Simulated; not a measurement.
**Single-point calculation of CH6Se**

CH6Se, computed with RKS wB97M-V/def2-TZVPPD.

The geometry: rigid move from PBE0-D4/def2-TZVP.

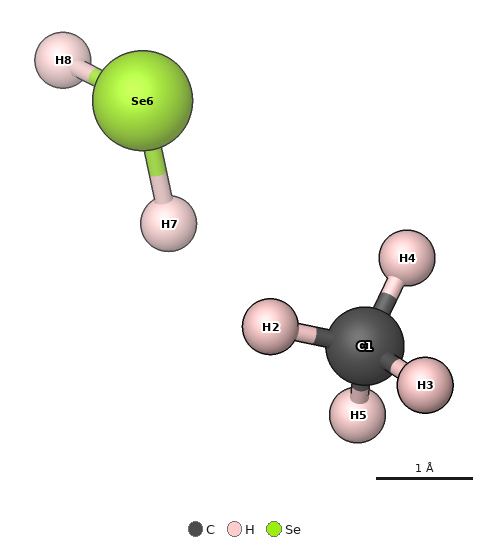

*The input geometry (ball-and-stick view, seen at a tilt; atoms are numbered from 1 in the order of the input).*

### Input
```yaml
crystal:
  periodic: [false, false, false]
  atoms:
    - {symbol: C, position_ang: [-0.097899, -0.002876, -1.508560]}
    - {symbol: H, position_ang: [0.861897, -0.325633, -1.105240]}
    - {symbol: H, position_ang: [-0.003764, 0.154291, -2.582584]}
    - {symbol: H, position_ang: [-0.401406, 0.929350, -1.032289]}
    - {symbol: H, position_ang: [-0.849152, -0.769844, -1.320433]}
    - {symbol: Se, position_ang: [0.578745, 0.445235, 2.371354]}
    - {symbol: H, position_ang: [-0.410071, -0.555198, 1.956678]}
    - {symbol: H, position_ang: [0.358271, 0.125777, 3.786490]}
basis:
  gaussian: {orbitals: "def2-TZVPPD.json"}
hamiltonian: {xc: {name: wB97M-V}}
```

Launch command:
```bash
dft run in.yaml --threads 4 --pin off --events-out ev --progress --plain --max-ram 9574MiB
```

### Log
```
Functional definition: wB97M-V
  name "wB97M-V"
  cite "Mardirossian & Head-Gordon, J. Chem. Phys. 144, 214110 (2016) doi:10.1063/1.4952647"
  cite "Becke, J. Chem. Phys. 107, 8554 (1997) doi:10.1063/1.475007"
  cite "Vydrov & Van Voorhis, J. Chem. Phys. 133, 244103 (2010) doi:10.1063/1.3521275"
  # Of w^i u^j: cxij and so on, Table III.
  parameter omega = 0.3/bohr
  parameter cx = 0.15
  parameter cx01 = 1.007
  parameter cx10 = 0.259
  parameter css00 = 0.443
  parameter css04 = -1.437
  parameter css10 = -4.535
  parameter css20 = -3.390
  parameter css43 = 4.278
  parameter cos00 = 1.000
  parameter cos10 = 1.358
  parameter cos20 = 2.924
  parameter cos21 = -8.812
  parameter cos60 = -1.390
  parameter cos61 = 9.142
  parameter b = 6.0
  parameter c = 0.01
  gx(w, u) = 1 - cx + cx01*u + cx10*w
  gss(w, u) = css00 + css04*u^4 + css10*w + css20*w^2 + css43*w^4*u^3
  gos(w, u) = cos00 + cos10*w + (cos20 + cos21*u)*w^2 + (cos60 + cos61*u)*w^6
  exchange = spin_sum(e_x_unif_sr(omega)*gx(b97_w, b97_u_x)) + cx*exact_x_sr(omega) + exact_x_lr(omega)
  correlation = spin_sum(e_c_pw_mod_same_spin*gss(b97_w, b97_u_same))
      + integral(e_c_pw_mod_opposite_spin*gos(b97_w_opposite, b97_u_opposite)) + vv10(b, c)
965 factors; their error is unknown
283 factors; integrals over basis functions are off by at most 4.5e-5 eV
mean field evaluation 1: about -66477.3288 eV, gradient 3.5e1 eV
mean field evaluation 2: about -66478.7203 eV, gradient 2.4e1 eV
mean field evaluation 4: about -66479.9751 eV, gradient 4.0e-1 eV
mean field evaluation 8: about -66480.1378 eV, gradient 4.7e-2 eV
mean field -66480.13784348 eV, -2443.1000038919 hartree, gradient 1.8e-5 eV, S^2 0.000000; 0 other end points of the search recorded, 0 dependent functions left out
reference -66480.13790961 eV, -2443.1000063224 hartree; 23, 23 occupied and 173, 173 virtual orbitals, 965 factors
Total energy: -66480.13790961 eV, -2443.1000063224 hartree
```

### Results in brief

```json
{"quantity": "outcome", "value": "converged"}
{"quantity": "total energy", "value": "−66480.1379 eV"}
{"quantity": "SCF solution under orbital rotations", "value": "stable"}
{"quantity": "hardware", "value": "4 threads of Arm Neoverse V1, 23 GiB of memory available, shared host"}
{"quantity": "wall time", "value": "5.5 s (CPU time 19 s)"}
{"quantity": "peak memory", "value": "0.5 GiB"}
```
